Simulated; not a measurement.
# Geometry relaxation of CH$_{3}$InO

- system: CH$_{3}$InO
- method: RKS PBE0-D4/def2-TZVP

Figures and captions count atoms from 1; the log counts them from 0 in places.

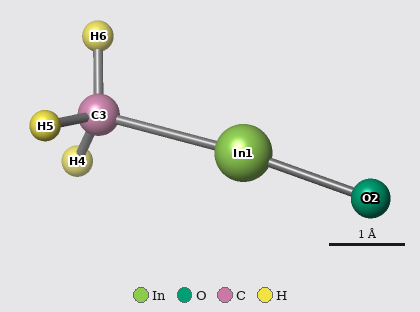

**Figure 1.** The input geometry (ball-and-stick view, seen at a tilt; atoms are numbered from 1 in the order of the input). Sticks mark near contacts. Bond lengths as drawn: C–H 1.09 Å, C–In 2.11 Å and In–O 1.85 Å.

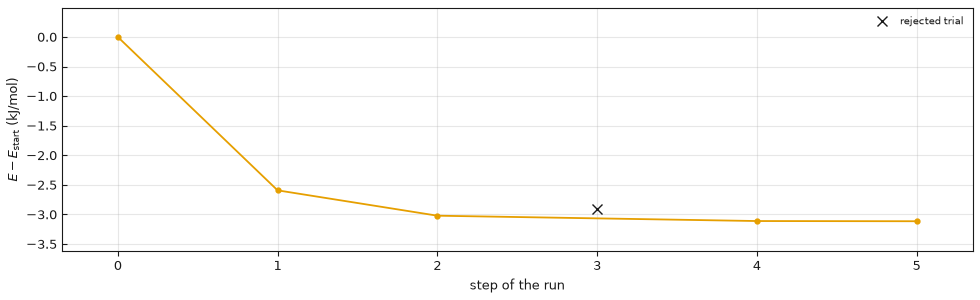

**Figure 2.** Progress of the relaxation, step by step (the first geometry is step 0 here and step 1 in the log).

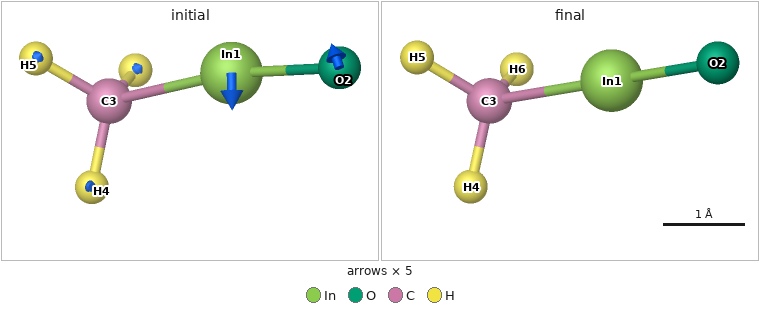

**Figure 3.** Before (left) and after (right) the relaxation, at one scale (ball-and-stick view, seen at a tilt). The blue arrows give the displacements, magnified 5 times. The energy falls by 3.11 kJ/mol in 5 geometry steps. The largest force component goes from 0.75 to 0.0017 eV/Å. The line search rejected the trial step at point 3 (counted from 0) and went back. The atom that moves furthest after the best rigid fit is In1 (0.093 Å). By element the largest moves are In 0.093 Å, O 0.068 Å, H 0.025 Å, C 0.004 Å. Among the contacts that change: In1–O2 1.851 → 1.824 Å, In1–C3 2.109 → 2.100 Å. Among the angles that change: O2–In1–C3 172.6° → 180.0°. (Atoms are counted from 1 in the order of the input.)

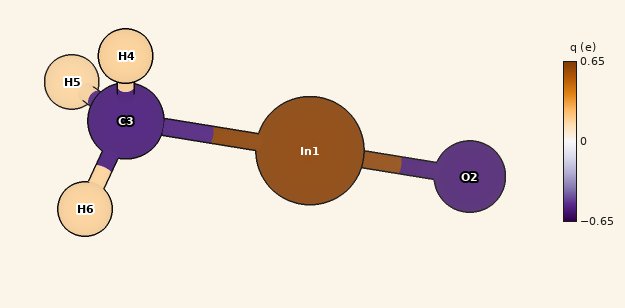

**Figure 4.** Mulliken charges, as the colour of each atom (ball-and-stick view, seen at a tilt; atoms are numbered from 1 in the order of the input; Mulliken charges depend strongly on the basis). By element: In +0.62, O −0.57, C −0.54 and H +0.16 e.

The input that produced these results follows, with the program's output.

Input
```yaml
crystal:
  periodic: [false, false, false]
  atoms:
    - {symbol: In, position_ang: [-0.641311, -0.403586, -0.796026]}
    - {symbol: O, position_ang: [-0.237913, -2.043834, -1.552804]}
    - {symbol: C, position_ang: [-1.313851, 1.472305, -0.105397]}
    - {symbol: H, position_ang: [-2.223221, 1.771406, -0.625420]}
    - {symbol: H, position_ang: [-1.513736, 1.410097, 0.964738]}
    - {symbol: H, position_ang: [-0.537586, 2.218354, -0.278308]}
basis:
  gaussian: {orbitals: def2-TZVP}
hamiltonian: {xc: pbe0, dispersion: d4}
relax: {f_tol: 0.005, max_steps: 200}
```

Launch command:
```bash
dft run in.yaml --threads 4 --pin off --events-out ev --progress --plain --max-ram 9574MiB
```

Log
```
Functional definition: PBE0
  name "PBE0"
  cite "Adamo & Barone, J. Chem. Phys. 110, 6158 (1999) doi:10.1063/1.478522"
  cite "Perdew, Burke & Ernzerhof, Phys. Rev. Lett. 77, 3865 (1996) doi:10.1103/PhysRevLett.77.3865"
  parent pbe
  parameter a = 0.25
  parameter kappa = 0.804
  parameter beta = 0.06672455060314922
  exchange = (1 - a)*pbe_x(kappa = kappa, mu = beta*pi^2/3) + a*exact_x
  correlation = pbe_c(beta = beta)
944 factors; their error is unknown
mean field evaluation 1: about -8287.5247 eV, gradient 8.7e1 eV
mean field evaluation 2: about -8136.9386 eV, gradient 1.9e2 eV
mean field evaluation 4: about -8300.7277 eV, gradient 3.2e1 eV
mean field evaluation 8: about -8303.2898 eV, gradient 9.0e-1 eV
mean field evaluation 16: about -8303.3370 eV, gradient 3.3e-4 eV
mean field -8303.33700007 eV, -305.1420065488 hartree, gradient 5.9e-5 eV, S^2 0.000000; 0 other end points of the search recorded, 0 dependent functions left out
the calculation of the forces begins
reference -8303.33704424 eV, -305.1420081717 hartree; 19, 19 occupied and 111, 111 virtual orbitals, 944 factors
relax step   1: F+E_penalty+E_count = -8303.41175928 eV  Δ(F+E_penalty+E_count) = +0.000e0 eV  max|allowed force component| = 7.549e-1 eV/Å  Δτ_max = 0.0000 Å  (29 SCF iters, accepted)
these checks for a lower state are left out or cut short: starts, cluster_reference, orbital_swaps, neighbouring_geometries, increment
944 factors; their error is unknown
mean field -8303.36368015 eV, -305.1429870236 hartree, gradient 1.0e-5 eV, S^2 0.000000; 0 other end points of the search recorded, 0 dependent functions left out
the calculation of the forces begins
reference -8303.36372445 eV, -305.1429886513 hartree; 19, 19 occupied and 111, 111 virtual orbitals, 944 factors
relax step   2: F+E_penalty+E_count = -8303.43862172 eV  Δ(F+E_penalty+E_count) = -2.686e-2 eV  max|allowed force component| = 2.211e-1 eV/Å  Δτ_max = 0.0824 Å  (32 SCF iters, accepted)
these checks for a lower state are left out or cut short: starts, cluster_reference, orbital_swaps, neighbouring_geometries, increment
944 factors; their error is unknown
mean field evaluation 32: about -8303.3679 eV, gradient 2.6e-5 eV
mean field -8303.36791527 eV, -305.1431426613 hartree, gradient 2.6e-5 eV, S^2 0.000000; 0 other end points of the search recorded, 0 dependent functions left out
the calculation of the forces begins
reference -8303.36795966 eV, -305.1431442924 hartree; 19, 19 occupied and 111, 111 virtual orbitals, 944 factors
relax step   3: F+E_penalty+E_count = -8303.44306502 eV  Δ(F+E_penalty+E_count) = -4.443e-3 eV  max|allowed force component| = 1.155e-1 eV/Å  Δτ_max = 0.0417 Å  (31 SCF iters, accepted)
these checks for a lower state are left out or cut short: starts, cluster_reference, orbital_swaps, neighbouring_geometries, increment
944 factors; their error is unknown
mean field -8303.36681930 eV, -305.1431023850 hartree, gradient 2.5e-5 eV, S^2 0.000000; 0 other end points of the search recorded, 0 dependent functions left out
the calculation of the forces begins
reference -8303.36686366 eV, -305.1431040154 hartree; 19, 19 occupied and 111, 111 virtual orbitals, 944 factors
relax step   4: F+E_penalty+E_count = -8303.44182653 eV  Δ(F+E_penalty+E_count) = +1.238e-3 eV  max|allowed force component| = 2.685e-1 eV/Å  Δτ_max = 0.0158 Å  (31 SCF iters, rejected (line search))
these checks for a lower state are left out or cut short: starts, cluster_reference, orbital_swaps, neighbouring_geometries, increment
944 factors; their error is unknown
mean field -8303.36894900 eV, -305.1431806500 hartree, gradient 2.4e-5 eV, S^2 0.000000; 0 other end points of the search recorded, 0 dependent functions left out
the calculation of the forces begins
reference -8303.36899334 eV, -305.1431822795 hartree; 19, 19 occupied and 111, 111 virtual orbitals, 944 factors
relax step   5: F+E_penalty+E_count = -8303.44400149 eV  Δ(F+E_penalty+E_count) = -9.365e-4 eV  max|allowed force component| = 2.819e-2 eV/Å  Δτ_max = 0.0079 Å  (33 SCF iters, accepted)
these checks for a lower state are left out or cut short: starts, cluster_reference, orbital_swaps, neighbouring_geometries, increment
944 factors; their error is unknown
mean field -8303.36899989 eV, -305.1431825205 hartree, gradient 2.4e-5 eV, S^2 0.000000; 0 other end points of the search recorded, 0 dependent functions left out
the calculation of the forces begins
reference -8303.36904422 eV, -305.1431841495 hartree; 19, 19 occupied and 111, 111 virtual orbitals, 944 factors
relax step   6: F+E_penalty+E_count = -8303.44403555 eV  Δ(F+E_penalty+E_count) = -3.406e-5 eV  max|allowed force component| = 1.651e-3 eV/Å  Δτ_max = 0.0015 Å  (33 SCF iters, accepted)
944 factors; their error is unknown
mean field evaluation 64: about -8301.1416 eV, gradient 2.9e1 eV
mean field -8303.36899989 eV, -305.1431825205 hartree, gradient 2.4e-5 eV, S^2 0.000000; 1 other end points of the search recorded, 0 dependent functions left out
the calculation of the forces begins
reference -8303.36904422 eV, -305.1431841495 hartree; 19, 19 occupied and 111, 111 virtual orbitals, 944 factors
Total energy: -8303.44407988 eV, -305.1459416591 hartree
Atom 0 at    -0.714297    -0.399836    -0.854019 Å, force     0.000493    -0.001651    -0.000688 eV/Å
Atom 1 at    -0.195476    -2.022923    -1.503697 Å, force    -0.000173     0.000687     0.000310 eV/Å
Atom 2 at    -1.311844     1.469149    -0.106010 Å, force    -0.000257     0.000656     0.000224 eV/Å
Atom 3 at    -2.222260     1.789293    -0.612546 Å, force     0.000671     0.000174     0.000640 eV/Å
Atom 4 at    -1.501052     1.388859     0.964355 Å, force     0.000066     0.000429    -0.000792 eV/Å
Atom 5 at    -0.522689     2.200200    -0.281299 Å, force    -0.000800    -0.000295     0.000307 eV/Å
Dipole moment:    -0.347365     1.086671     0.434958 e Å
```

Trajectory as extended XYZ (Å, eV, eV/Å), 6 frames, from step=1 to step=6
```
6
Properties=species:S:1:pos:R:3:forces:R:3 step=1 energy=-8303.41176
In   -0.6413   -0.4036   -0.7960   -0.1112  -0.6722  -0.5389
O    -0.2379   -2.0438   -1.5528   -0.0714   0.7549   0.4428
C    -1.3139    1.4723   -0.1054    0.2049   0.0089   0.1709
H    -2.2232    1.7714   -0.6254   -0.0027  -0.1013  -0.0661
H    -1.5137    1.4101    0.9647   -0.0084   0.0089  -0.0074
H    -0.5376    2.2184   -0.2783   -0.0112   0.0009  -0.0013
6
Properties=species:S:1:pos:R:3:forces:R:3 step=2 energy=-8303.43862
In   -0.7058   -0.4003   -0.8472    0.1166  -0.1864  -0.0274
O    -0.2131   -2.0292   -1.5225   -0.0659   0.2211   0.0924
C    -1.3007    1.4722   -0.0947   -0.0209  -0.0390  -0.0449
H    -2.2094    1.7462   -0.6306   -0.0259   0.1085   0.0502
H    -1.5087    1.4133    0.9740   -0.0014  -0.0542  -0.0356
H    -0.5299    2.2227   -0.2722   -0.0025  -0.0501  -0.0347
6
Properties=species:S:1:pos:R:3:forces:R:3 step=3 energy=-8303.44306
In   -0.7143   -0.3943   -0.8504    0.0167  -0.0549  -0.0232
O    -0.2001   -2.0149   -1.5020    0.0277  -0.0803  -0.0305
C    -1.3096    1.4649   -0.1071   -0.0374   0.1155   0.0453
H    -2.2199    1.7832   -0.6146   -0.0094   0.0109  -0.0002
H    -1.5007    1.3873    0.9629   -0.0014   0.0027   0.0079
H    -0.5230    2.1985   -0.2819    0.0039   0.0061   0.0007
6
Properties=species:S:1:pos:R:3:forces:R:3 step=4 energy=-8303.44183 accepted=F
In   -0.7145   -0.3992   -0.8540   -0.0507   0.1634   0.0676
O    -0.1965   -2.0205   -1.5028    0.0259  -0.0814  -0.0331
C    -1.3149    1.4789   -0.1020    0.0798  -0.2685  -0.1084
H    -2.2240    1.7843   -0.6172   -0.0193   0.0631   0.0259
H    -1.4998    1.3835    0.9664   -0.0232   0.0568   0.0295
H    -0.5180    2.1977   -0.2837   -0.0124   0.0665   0.0186
6
Properties=species:S:1:pos:R:3:forces:R:3 step=5 energy=-8303.44400
In   -0.7144   -0.3986   -0.8533    0.0088  -0.0282  -0.0115
O    -0.1963   -2.0217   -1.5035   -0.0002   0.0019   0.0011
C    -1.3115    1.4687   -0.1061   -0.0049   0.0130   0.0044
H    -2.2217    1.7881   -0.6129   -0.0061   0.0052  -0.0014
H    -1.5010    1.3885    0.9640   -0.0017   0.0018   0.0074
H    -0.5228    2.1998   -0.2814    0.0040   0.0064   0.0000
6
Properties=species:S:1:pos:R:3:forces:R:3 step=6 energy=-8303.44404
In   -0.7143   -0.3998   -0.8540    0.0005  -0.0017  -0.0007
O    -0.1955   -2.0229   -1.5037   -0.0002   0.0007   0.0003
C    -1.3118    1.4691   -0.1060   -0.0003   0.0007   0.0002
H    -2.2223    1.7893   -0.6125    0.0007   0.0002   0.0006
H    -1.5011    1.3889    0.9644    0.0001   0.0004  -0.0008
H    -0.5227    2.2002   -0.2813   -0.0008  -0.0003   0.0003
```

Summary

```tsv
quantity	value
outcome	converged
total energy	−8303.4441 eV
mean-field energy	−8303.3690 eV
dispersion energy	−0.0750 eV
SCF solution under orbital rotations	stable
largest force (length of the vector) at the end	0.002 eV/Å
dipole moment	5.86 D
hardware	4 threads of Intel Xeon @ 2.50GHz, 180 GiB of memory available, shared host
wall time	22 s (CPU time 62 s)
peak memory	0.45 GiB
```
